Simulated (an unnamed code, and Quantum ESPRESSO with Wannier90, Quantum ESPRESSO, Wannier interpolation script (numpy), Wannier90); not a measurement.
# ZnPt: Hall conductivities by two programs

The same cell of ZnPt goes through two programs. Which numbers are robust?

Method: PBE, plane waves, spinors with spin–orbit coupling; Wannier interpolation, in the unnamed code, and Quantum ESPRESSO with Wannier90.

**1. Set-up**

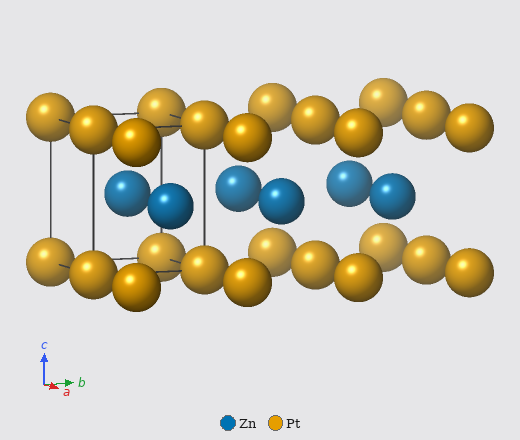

Start, viewed slightly off an axis; zinc blue, platinum orange. 2×3×1 cells are drawn. Some periodic images of atoms are drawn too.

Structure file:

```cif
data_structure
_symmetry_space_group_name_H-M 'P 1'
_symmetry_Int_Tables_number 1
_cell_length_a 2.8640
_cell_length_b 2.8640
_cell_length_c 3.5100
_cell_angle_alpha 90.000
_cell_angle_beta 90.000
_cell_angle_gamma 90.000
_cell_volume 28.79
loop_
_atom_site_label
_atom_site_type_symbol
_atom_site_fract_x
_atom_site_fract_y
_atom_site_fract_z
_atom_site_occupancy
Zn1 Zn 0.50000 0.50000 0.50000 1
Pt2 Pt 0.00000 0.00000 0.00000 1
```

The cell is taken from the Crystallography Open Database. 

**2. Self-consistent run, the unnamed code**

Without spin–orbit coupling the spin Hall conductivity of a non-magnetic crystal vanishes, so the run uses two-component states. It also sets the energy scale for the windows of the Wannier step. A path through the zone is solved too, as a test for the model.

Contents of input.yaml:

```yaml
crystal:
  lattice:
    - [2.864, 0.0, 0.0]
    - [0.0, 2.864, 0.0]
    - [0.0, 0.0, 3.51]
  atoms:
    - { symbol: Zn, position: [0.5, 0.5, 0.5] }
    - { symbol: Pt, position: [0.0, 0.0, 0.0] }
kpoints:
  mp_grid: { grid: [7, 7, 6] }
  band_path:
    path:
      - [0.0, 0.0, 0.0]
      - [0.0, 0.5, 0.0]
      - [0.5, 0.5, 0.0]
      - [0.0, 0.0, 0.0]
      - [0.0, 0.0, 0.5]
      - [0.0, 0.5, 0.5]
    npoints: 15
scf:
  occupations: { method: fermi_dirac, width: 0.05 }
  n_extra_bands: 16
  max_iter: 120
  lower_state_search: "off"
hamiltonian:
  xc: pbe
  pseudopotentials: { kind: paw_fr, paw: { folder: soft_1 } }
magnetization:
  noncollinear: true
  spin_orbit: true
output:
  write_bands: true
  eigenvalues: true
checkpoint:
  write: ck
```

Command:

```console
$ dft run input.yaml --threads 4 --pin off --max-ram 9216MiB --backend cpu --events-out ev --progress --plain --runs-dir out
```

Numbers of over 12 decimals in the logs are rounded to 6 here.

Log:

```text
scf.n_extra_bands = 16 over 30 filled bands (N_el = 30.0): the run solves 46 bands
Engine: dft, x86_64-unknown-linux-gnu
Pseudopotentials: kind: paw_fr
Pseudopotential: Zn, paw, valence charge 12, recommended cutoff 420 eV (normal), soft_1/Zn.paw
Pseudopotential: Pt, paw, valence charge 18, recommended cutoff 420 eV (normal), soft_1/Pt.paw
Functional definition: PBE
  parameter kappa = 0.804
[...]
k-point 0: bands = [... 26 lower, 16.4728, 16.4728, 17.3016, 17.3016, 20.2675, 20.2675, 25.9293, 25.9293, ... 12 higher]
  k-point 1: bands = [... 26 lower, 16.2911, 16.2911, 17.2143, 17.2143, 18.6926, 18.6926, 26.6043, 26.6043, ... 12 higher]
  k-point 2: bands = [... 26 lower, 15.9091, 15.9091, 16.8510, 16.8510, 17.1048, 17.1048, 28.5806, 28.5806, ... 12 higher]
  k-point 39: bands = [... 26 lower, 17.5748, 17.5748, 20.7597, 20.7597, 20.9846, 20.9846, 22.3150, 22.3150, ... 12 higher]
[key lines of the parts left out:]
SCF converged after 8 iterations
Magnetization: |M| = 0.0000 μB,  M = (+0.0000, +0.0000, +0.0000) μB
Free energy (F): -15879.534838 eV
Fermi energy:    18.085540 eV
```

The job ended after 9.7 s (4 threads of Intel Xeon Platinum 8488C (Sapphire Rapids), shared host; peak memory 0.61 GiB; 16 s of CPU time).

Numbers from this step:

- Fermi energy: 18.09 eV

The run, held to time reversal, converged; its Fermi energy lies at 18.09 eV on this program's zero.

**3. Wannier functions**

The dense sums are done on a tight-binding model made from this coarse mesh. The frozen window covers the Fermi energy, where the model has to be best; the outer window reaches high to give the trial orbitals states to project on.

Trial orbitals: Zn 4s, Zn 4p, Zn 3d, Pt 6s, Pt 6p and Pt 5d (36 spinor functions). The windows are counted from the Fermi energy of the run before: outer to 42.0 eV above it, frozen to 3.0 eV.

input.yaml, the sections that differ from step 2:

```yaml
kpoints:
  mp_grid: { grid: [7, 7, 6] }
checkpoint:
  read: ck
output:
  wannier:
    kmesh: [5, 5, 4]
    projections:
      - { species: Zn, l: s, shell: 4 }
      - { species: Zn, l: p, shell: 4 }
      - { species: Zn, l: d, shell: 3 }
      - { species: Pt, l: s, shell: 6 }
      - { species: Pt, l: p, shell: 6 }
      - { species: Pt, l: d, shell: 5 }
    seedname: w
    disentanglement:
      window: [7.4, 60.13]
      frozen_window: [7.4, 21.09]
      conv_tol: 1.0e-07
      mix: 1.0
    minimise: true
    stability_check: false
    conv_tol: 1.0e-05
    max_iter: 1500
    write_tb: true
# crystal, scf, hamiltonian, magnetization: as in step 2
```

Log:

```text
Zn: the file doesn't list 4p, so it is added from the neutral free atom; the dataset's partial waves leave at most 2.3e-4 of an orbital's norm unspanned inside its sphere
Pt: the file doesn't list 6p, so it is added from the neutral free atom; the dataset's partial waves leave at most 1.8e-2 of an orbital's norm unspanned inside its sphere
[...]
Crystal: 2 atoms, lattice volume = 28.791 Å³
[...]
WARN: <dir> 8498 periodic images of 7838 elements of H(R) lie 4.88e-4 to 1.95e-3 Å beyond their element's nearest image, near the 9.77e-4 Å window within which an element is shared among its images; whether they share it moves the interpolated H(k) by 6.8e-2 eV (Frobenius norm, root mean square over the Brillouin zone); at the model's own mesh points H(k) does not change
[key lines of the parts left out:]
SCF converged after 3 iterations
Magnetization: |M| = 0.0000 μB,  M = (+0.0000, +0.0000, +0.0000) μB
Free energy (F): -15879.534838 eV
Fermi energy:    18.085519 eV
```

Wall time 17 s (4 threads); peak memory 0.86 GiB.

This step gave:

* gauge-invariant spread: 22.38 Å²
* total spread: 28.15 Å²
* line searches of the spread: 391
* subspace iterations: 72

**4. Interpolation on dense meshes**

Now the model is summed over the zone. Several meshes show the convergence; the finer ones use the symmetry of the state to skip equivalent points.

A script picks the subspace from the projections, lowers the spread by a short descent, and takes spin and orbital operators from the orthonormalised projections. Pairs of states closer than 0.02 eV are damped in the spin and orbital sums (the key broadening serves the optics alone). Meshes are rounded to multiples of the Wannier mesh, and the results are averaged over the point group, which imposes its zeros and equalities. The tops of the windows are set anew from the energies on the Wannier mesh. 

Contents of berry.in:

```
seed = w
model = projections
fermi_energy = 18.08554
temperature = 100
threads = 4
electrons = 22
meshes = 25 25 20  50 50 40  75 75 60
reduce_mesh = true
outer_window = 7.4 58.66
frozen_window = 7.4 21.09
subspace_iterations = 15
spread_steps = 150
start = atomic
broadening = 0.05
bands_file = bands.tsv
path = 0 0 0  0 0.5 0  0.5 0.5 0  0 0 0  0 0 0.5  0 0.5 0.5
check_window = 1.5
```

Command:

```console
$ python berry.py berry.in
```

Log:

```text
Wannier interpolation of Berry-phase quantities

 bands 80, functions 36, k-points 100 (5 5 4), neighbours 6
 states in the outer window: 64 to 70; frozen: 22 to 24
 subspace: Omega_I = 22.9792 A^2 after 15 iterations; least singular value of the projections 5.94e-02; spread descent 49 steps; share on the trial orbitals 0.9869
 total spread 37.6482 A^2
   n      centre (A)                     spread (A^2)
   1    1.4320    1.4320    1.7550     1.3291
   2    1.4320    1.4320    1.7550     1.3291
   3    1.4320    1.4320    1.7550     1.5128
   4    1.4320    1.4320    1.7550     1.5128
   5    1.4320    1.4320    1.7550     1.4798
   6    1.4320    1.4320    1.7550     1.4798
[...]
sums are averaged over 32 operations of the point group (16 with time reversal)
 Fermi level of the model for 22 electrons at 100 K: 17.9460 eV (-140 meV from the typed one)

 bands on the path within 1.5 eV of the Fermi level: miss against the run's own, r.m.s. 21.6 meV, largest 63 meV (436 levels)
 model ready after 17 s

 anomalous Hall conductivity at the Fermi level (S/cm)
   mesh            T = 0: yz          zx          xy    |  T: yz          zx          xy       seconds   points summed
   25   25   20          0.0         0.0         0.0  |         0.0         0.0         0.0      10.8     12500
   50   50   40          0.0         0.0         0.0  |         0.0         0.0         0.0      11.8     12600
   75   75   60          0.0         0.0         0.0  |         0.0         0.0         0.0      25.3     28800
 mesh 25 25 20: spin Hall z:xy x:yz y:zx     293.5     522.4     448.9; orbital    -130.5    -400.1     891.3; Nernst   0.000   0.000   0.000
 mesh 50 50 40: spin Hall z:xy x:yz y:zx     295.0     532.3     460.5; orbital    -136.8    -389.3     885.3; Nernst   0.000   0.000   0.000
 mesh 75 75 60: spin Hall z:xy x:yz y:zx     291.4     528.5     458.4; orbital    -140.4    -389.6     882.5; Nernst   0.000   0.000   0.000
 largest part removed by the averaging on the shifted mesh 25 25 20 (noise of model and mesh): ahc 0, shc 13, ohc 6

 at the Fermi level, T = 100 K: states below 22.000, density of states 0.478 /eV a cell
[...]
plasma energies xx yy zz (eV):    6.410    6.410    7.902
[...]
spin Hall conductivity ((hbar/e) S/cm); rows current, columns field
   x         0.0        0.0        0.0
             0.0        0.0      528.5
             0.0     -458.4        0.0
   y         0.0        0.0     -528.5
             0.0        0.0        0.0
           458.4        0.0        0.0
   z         0.0      291.4        0.0
          -291.4        0.0        0.0
             0.0        0.0        0.0
 orbital (atom-centred) Hall conductivity ((hbar/e) S/cm); rows current, columns field
   x         0.0        0.0        0.0
             0.0        0.0     -389.6
             0.0     -882.5        0.0
   y         0.0        0.0      389.6
             0.0        0.0        0.0
           882.5        0.0        0.0
   z         0.0     -140.4        0.0
           140.4        0.0        0.0
             0.0        0.0        0.0
[...]
done after 65 s
```

Run time: 65 s. Hardware: 4 threads; peak memory 0.44 GiB.

Counting electrons on the dense mesh moves the Fermi energy by -140 meV from the typed one; the mesh and smearing of the self-consistent run and the miss of the model all enter. All sums of the script use the moved value.

The model follows the run's bands within 1.5 eV of the Fermi energy to 22 meV r.m.s. and 63 meV at worst, inside the 50 and 400 meV that were set as limits.

On the meshes from coarse to fine the spin Hall component z:xy at 100 K reads 294, 295 and 291 (hbar/e) S/cm. The last step changes it by about 1 %, so at the Fermi energy the sum has settled for this model.

T = 100 K, mesh [75, 75, 60]. Table of spin Hall conductivity by shift of the Fermi energy, zero at the neutral filling; values in (hbar/e) S/cm:

```
shift of the Fermi energy (eV)  z:xy  x:yz  y:zx
                          -1.4  53.3  1100  1301
                          -1.2   229  1322  1408
                          -1.0   482  1196  1276
                          -0.8   437   925   942
                          -0.6   371   735   718
                          -0.4   333   626   591
                          -0.2   301   555   506
                           0.0   291   529   458
                           0.2   286   517   453
                           0.4   200   460   426
                           0.6   138   413   401
                           0.8  95.8   369   373
                           1.0  63.8   332   349
                           1.2  42.2   305   332
                           1.4  20.4   280   317
```

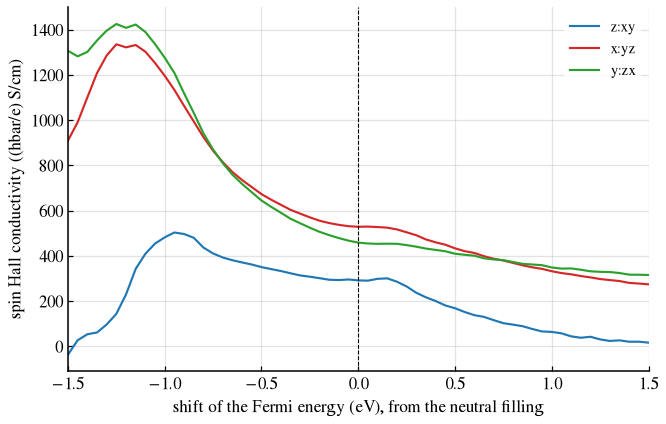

Spin Hall conductivity against shift of the Fermi energy.

**5. The state with spin–orbit coupling, Quantum ESPRESSO**

The second program starts from the same cell.

Contents of scf.in:

```
&control
  calculation = 'scf', prefix = 'w', outdir = './tmp', pseudo_dir = './pseudo'
/
&system
  ibrav = 0, nat = 2, ntyp = 2
  ecutwfc = 71
  occupations = 'smearing', smearing = 'fd', degauss = 0.003675
  nbnd = 55
  noncolin = .true., lspinorb = .true.
/
&electrons
  conv_thr = 1e-09, mixing_beta = 0.4, mixing_mode = 'plain', electron_maxstep = 100
/
CELL_PARAMETERS angstrom
 2.86400000 0.00000000 0.00000000
 0.00000000 2.86400000 0.00000000
 0.00000000 0.00000000 3.51000000
ATOMIC_SPECIES
 Zn 1.0 Zn.upf
 Pt 1.0 Pt.upf
ATOMIC_POSITIONS crystal
 Zn 0.50000000 0.50000000 0.50000000
 Pt 0.00000000 0.00000000 0.00000000
K_POINTS automatic
 7 7 6 0 0 0
```

Command:

```console
$ OMP_NUM_THREADS=1 mpirun -n 4 pw.x -nk 4 -in scf.in > scf.out
```

Log:

```text
[excerpt: banner, timings and solver notes left out]
Program PWSCF v.7.5 starts
     bravais-lattice index     =            0
     lattice parameter (alat)  =       5.4122  a.u.
     unit-cell volume          =     194.2897 (a.u.)^3
     number of atoms/cell      =            2
     number of atomic types    =            2
     number of electrons       =        38.00
     number of Kohn-Sham states=           55
[...]
Called by electrons:
     Called by c_bands:
     Called by *egterg:
     Called by h_psi:
     General routines
     Parallel routines
=------------------------------------------------------------------------------=
   JOB DONE.
=------------------------------------------------------------------------------=
=------------------------------------------------------------------------------=
   JOB DONE.
=------------------------------------------------------------------------------=
[key lines of the parts left out:]
!    total energy              =    -679.73457222 Ry
the Fermi energy is    20.2791 ev
convergence has been achieved in  10 iterations
```

Numbers from this step:

* Fermi energy: 20.28 eV

The run, held to time reversal, converged; its Fermi energy lies at 20.28 eV on this program's zero.

**6. States on the Wannier mesh**

This interface needs every point of a uniform mesh, without symmetry, and many empty states for the outer window.

Contents of nscf.in:

```
&control
  calculation = 'nscf', prefix = 'w', outdir = './tmp', pseudo_dir = './pseudo', verbosity = 'low'
/
&system
  ibrav = 0, nat = 2, ntyp = 2
  ecutwfc = 71
  occupations = 'smearing', smearing = 'fd', degauss = 0.003675
  nbnd = 90
  noncolin = .true., lspinorb = .true.
  nosym = .true., noinv = .true.
/
&electrons
  conv_thr = 1e-09, mixing_beta = 0.4, mixing_mode = 'plain', electron_maxstep = 100, diago_full_acc = .true.
/
CELL_PARAMETERS angstrom
 2.86400000 0.00000000 0.00000000
 0.00000000 2.86400000 0.00000000
 0.00000000 0.00000000 3.51000000
ATOMIC_SPECIES
 Zn 1.0 Zn.upf
 Pt 1.0 Pt.upf
ATOMIC_POSITIONS crystal
 Zn 0.50000000 0.50000000 0.50000000
 Pt 0.00000000 0.00000000 0.00000000
K_POINTS crystal
100
 0.0000000000 0.0000000000 0.0000000000 0.01000000
 0.0000000000 0.0000000000 0.2500000000 0.01000000
 0.0000000000 0.0000000000 0.5000000000 0.01000000
 ... (the rest of the uniform mesh)
```

Command:

```console
$ OMP_NUM_THREADS=1 mpirun -n 4 pw.x -nk 4 -in nscf.in > nscf.out
```

Log:

```text
[excerpt: banner, timings and solver notes left out]
[banner, memory and clock lines left out]
     bravais-lattice index     =            0
     lattice parameter (alat)  =       5.4122  a.u.
     unit-cell volume          =     194.2897 (a.u.)^3
     number of atoms/cell      =            2
     number of atomic types    =            2
     number of electrons       =        38.00
     number of Kohn-Sham states=           90
     kinetic-energy cutoff     =      71.0000  Ry
     charge density cutoff     =     284.0000  Ry
[...]
Check: negative core charge=   -0.000003
     The potential is recalculated from file :
     ./tmp/w.save/charge-density
     Starting wfcs are   40 randomized atomic wfcs +   50 random wfcs
     Band Structure Calculation
     End of band structure calculation
     Number of k-points >= 100: set verbosity='high' to print the bands.
     the Fermi energy is    20.1230 ev
     (compare with:    20.2791 eV, computed in scf)
     XML data file, pseudopotentials, collected wavefunctions
```

**7. The interface to Wannier90**

Overlaps between neighbouring points give spreads and the position operator; the spin matrices serve the spin current.

Contents of pw2wan.in:

```
&inputpp
  outdir = './tmp', prefix = 'w', seedname = 'w'
  write_mmn = .true., write_amn = .true., write_spn = .true., spn_formatted = .true.
/
```

Command:

```console
$ OMP_NUM_THREADS=1 mpirun -n 4 pw2wannier90.x -in pw2wan.in > pw2wannier90.out
```

Log:

```text
[excerpt: banner, timings and solver notes left out]
[banner, memory and clock lines left out]
     Reading nscf_save data
     ./tmp/w.save/
     IMPORTANT: XC functional enforced from input :
     Exchange-correlation= PBE
                           (   1   4   3   4   0   0   0)
     Any further DFT definition will be discarded
     Please, verify this is what you really want
     Check: negative core charge=   -0.000003
     Reading collected, re-writing distributed wavefunctions
      Spin CASE ( non-collinear )
  Wannier mode is: standalone
  -----------------
[...]
0.500000    0.500000    0.612779  0  1  1    1.000000
[... cut ...]
  *** Compute  A projections
  Number of local k points =      100
  AMN calculated
  ---------------
  *** Compute  M
  ---------------
  Number of local k points =      100
  MMN calculated
  ------------------
  *** Compute  Spin
  ------------------
  Number of local k points =      100
  SPIN calculated
  *** Orbital terms are not computed
  *** SHC terms are not computed
  ----------------
  *** Write bands
  ----------------
  *** Plot info is not printed
  *** Parity info is not printed
  ------------
  *** Stop pp
  ------------
     Internal routines:
     Internal routines:
```

**8. Wannier90**

The subspace is chosen for smoothness across the zone with the frozen states kept; with no localisation steps the functions are the projections of the trial orbitals on that subspace.

Contents of w.win:

```
num_wann = 36
num_bands = 74
exclude_bands = 1-16
dis_win_max = 62.5
dis_froz_max = 23.28
dis_num_iter = 100
dis_conv_tol = 1e-7
dis_mix_ratio = 0.8
num_iter = 0
conv_tol = 1e-6
conv_window = 4
num_print_cycles = 50
guiding_centres = true
spinors = true
spn_formatted = true
write_u_matrices = true
begin projections
f=0.500000,0.500000,0.500000:s;p;d
f=0.000000,0.000000,0.000000:s;p;d
end projections
begin unit_cell_cart
ang
 2.86400000 0.00000000 0.00000000
 0.00000000 2.86400000 0.00000000
 0.00000000 0.00000000 3.51000000
end unit_cell_cart
begin atoms_frac
Zn 0.50000000 0.50000000 0.50000000
Pt 0.00000000 0.00000000 0.00000000
end atoms_frac
mp_grid = 5 5 4
begin kpoints
 0.0000000000 0.0000000000 0.0000000000
 0.0000000000 0.0000000000 0.2500000000
 0.0000000000 0.0000000000 0.5000000000
 ... (the rest of the uniform mesh)
end kpoints
```

Command:

```console
$ OMP_NUM_THREADS=1 mpirun -n 4 wannier90.x w > wannier90.out
```

Log:

```text
[excerpt: banners, tables of k-points and intermediate centres left out]
                                    SYSTEM
                                    ------
                              Lattice Vectors (Ang)
                    a_1     2.864000   0.000000   0.000000
                    a_2     0.000000   2.864000   0.000000
                    a_3     0.000000   0.000000   3.510000
                   Unit Cell Volume:      28.79076  (Ang^3)
                        Reciprocal-Space Vectors (Ang^-1)
                    b_1     2.193850   0.000000   0.000000
[...]
 All done: wannier90 exiting
```

This step gave:

| Property | Result |
| --- | --- |
| gauge-invariant spread | 22.89 Å² |
| diagonal spread | 3.94e-4 Å² |
| off-diagonal spread | 18.71 Å² |
| total spread | 41.61 Å² |

Interpolated by postw90 (geninterp) along a path through the zone, the model misses the run's bands near the Fermi energy by 18 meV r.m.s. (56 meV at most).

[end of part 1 of 2]

[Logs and program files are shortened in this print: banners, set-up blocks, solver, clock and traceback lines can be left out without a mark of their own.]

[Logs are printed without paths, hosts, clocks, repeated set-up lines and the standing remarks that a program may print on its own settings, such as how far it seeks lower states.]

[Hosts, paths, dates, database ids (printed as entryN), source tags and the programs' standing remarks are cut or masked in the printed files.]

[Where a cell is said to come from a database of computed structures, the database is the Materials Project.]

[Lattice constants of own cells that a recipe calls measured were typed without a cited source.]
